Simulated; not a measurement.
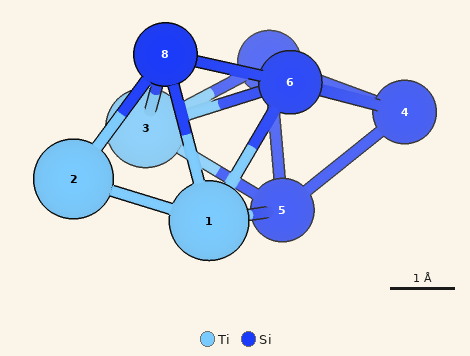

*The input geometry (ball-and-stick view, seen at a tilt; atoms are numbered from 1 in the order of the input). Sticks mark near contacts.*

# Ti$_{3}$Si$_{5}$: single-point calculation

- system: Ti$_{3}$Si$_{5}$
- method: RKS PBE0-D4/def2-TZVP

The geometry comes from this level: PBE-D4/def2-SVP.

The input:
```yaml
crystal:
  periodic: [false, false, false]
  atoms:
    - {symbol: Ti, position_ang: [-0.336516, 1.835137, 0.219079]}
    - {symbol: Ti, position_ang: [-0.475780, 2.057322, -1.991762]}
    - {symbol: Ti, position_ang: [-0.887104, -0.332782, -1.206363]}
    - {symbol: Si, position_ang: [0.499315, -1.547953, 2.417925]}
    - {symbol: Si, position_ang: [-1.250066, -0.258563, 1.277803]}
    - {symbol: Si, position_ang: [1.162972, -0.275028, 0.543492]}
    - {symbol: Si, position_ang: [-0.262458, -2.284171, 0.198178]}
    - {symbol: Si, position_ang: [1.549626, 0.806037, -1.458352]}
basis:
  gaussian: {orbitals: def2-TZVP, initial_orbitals: start.molden}
hamiltonian: {xc: pbe0, dispersion: d4}
scf: {omitted_lower_state_checks: [starts]}
output: {orbitals: {seedname: orbitals}}
```

Launch command:
```bash
dft run in.yaml --threads 4 --pin off --events-out ev --progress --plain --max-ram 6963MiB
```

The program's output:
```
Functional definition: PBE0
  name "PBE0"
  cite "Adamo & Barone, J. Chem. Phys. 110, 6158 (1999) doi:10.1063/1.478522"
  cite "Perdew, Burke & Ernzerhof, Phys. Rev. Lett. 77, 3865 (1996) doi:10.1103/PhysRevLett.77.3865"
  parent pbe
  parameter a = 0.25
  parameter kappa = 0.804
  parameter beta = 0.06672455060314922
  exchange = (1 - a)*pbe_x(kappa = kappa, mu = beta*pi^2/3) + a*exact_x
  correlation = pbe_c(beta = beta)
these checks for a lower state are left out or cut short: starts
2738 factors; their error is unknown
mean field evaluation 1: about -108693.4914 eV, gradient 1.6e2 eV
mean field evaluation 2: about -108697.1793 eV, gradient 5.7e0 eV
mean field evaluation 4: about -108697.4775 eV, gradient 1.1e-1 eV
mean field evaluation 8: about -108698.0068 eV, gradient 3.6e-5 eV
mean field evaluation 16: about -108698.0068 eV, gradient 8.8e-5 eV
mean field -108698.00677674 eV, -3994.5780708901 hartree, gradient 2.2e-5 eV, S^2 0.000000; 0 other end points of the search recorded, 0 dependent functions left out
reference -108698.00680948 eV, -3994.5780720930 hartree; 68, 68 occupied and 252, 252 virtual orbitals, 2738 factors
Total energy: -108698.53989741 eV, -3994.5976627132 hartree
Checks for a lower state left out: starts
```

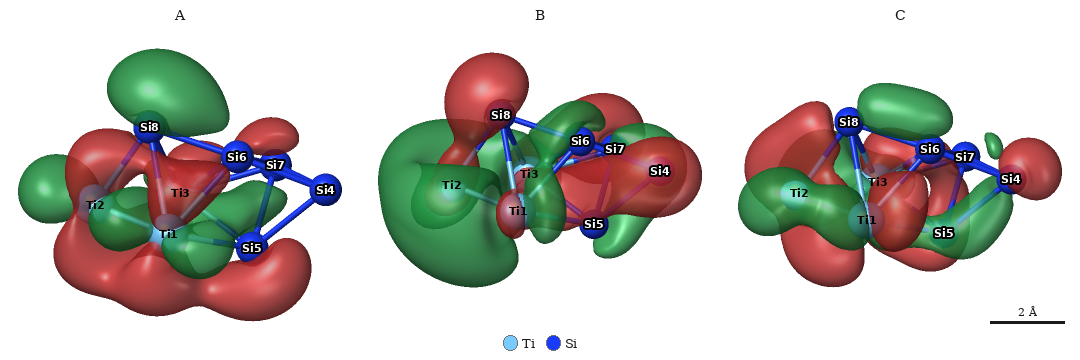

*Three frontier orbitals at ±0.05 Å⁻³ᐟ² (green and red are the two phases).*

B is the HOMO−1 (−5.24 eV). Its weight (Hirshfeld) is mainly on Ti2 (40 %), Ti1 (20 %), Ti3 (15 %) and Si7 (10 %). A is the HOMO (−4.87 eV). It lies mainly on Ti2 (35 %), Ti1 (30 %), Si8 (10 %) and Ti3 (10 %). C is the LUMO (−2.90 eV). It lies mainly on Ti2 (45 %), Ti1 (25 %) and Ti3 (20 %). The HOMO–LUMO gap is 1.97 eV between the orbital energies.

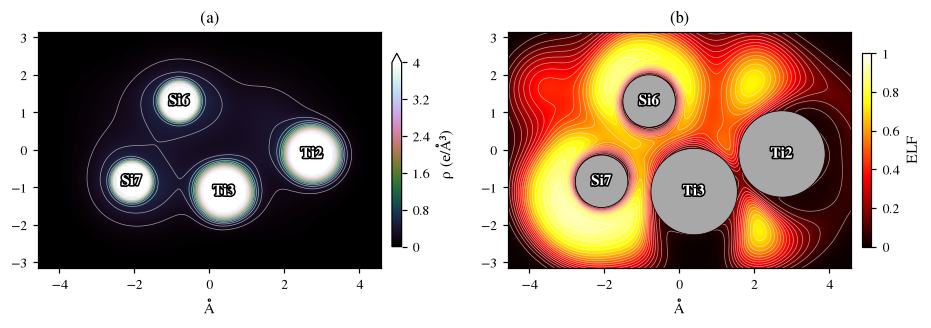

*(a) electron density; (b) ELF on the plane of atoms Ti3, Si7 and Si6. Grey discs, where drawn, cover atomic cores.*

The section cuts through Ti and Si sites. Si–Si (2.49 Å): ρ is about 0.4 e/Å³ halfway; the ELF peaks at about 0.65 between the atoms.

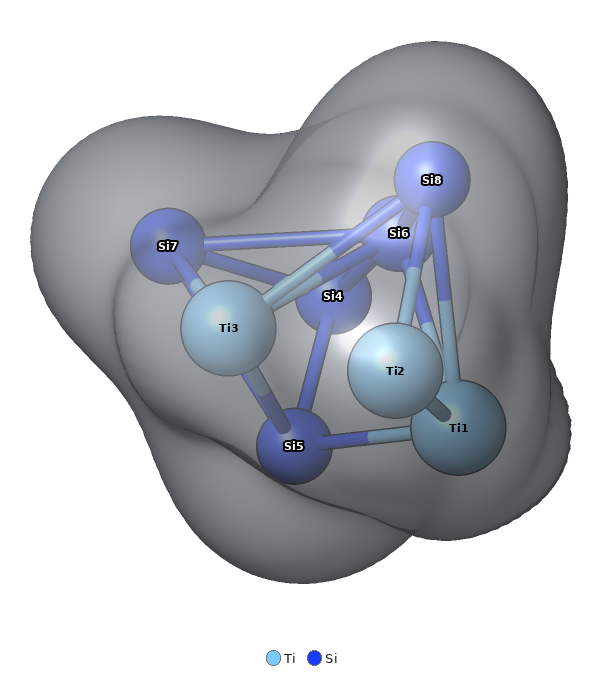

*Isosurface of the total electron density at 0.1 e/Å³ (grey), seen at an oblique angle.*

At this value the surface is in one piece. On the grid the lowest density along these lines, outside the cores, is 0.62 e/Å³ (Ti–Ti, 2.23 Å), 0.5 e/Å³ (Si–Si, 2.31 Å), 0.41 e/Å³ (Ti–Si, 2.44 Å) and 0.47 e/Å³ (Si–Si, 2.36 Å).

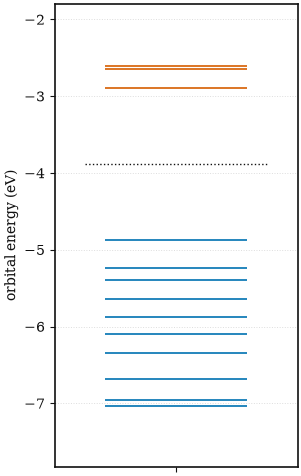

*Orbital energies near the frontier; the dotted line parts filled from empty levels, and levels within 0.02 eV of each other stand side by side.*

Highest filled −4.87 eV, lowest empty −2.90 eV, 1.97 eV apart.

Summary:

```csv
quantity,value
outcome,converged
total energy,−108698.5399 eV
mean-field energy,−108698.0068 eV
dispersion energy,−0.5331 eV
SCF solution under orbital rotations,stable
HOMO,−4.87 eV
LUMO,−2.90 eV
hardware,"4 threads of Arm Neoverse V1, 23 GiB of memory available, shared host"
wall time,50 s (CPU time 3.2 min)
peak memory,2.4 GiB
```
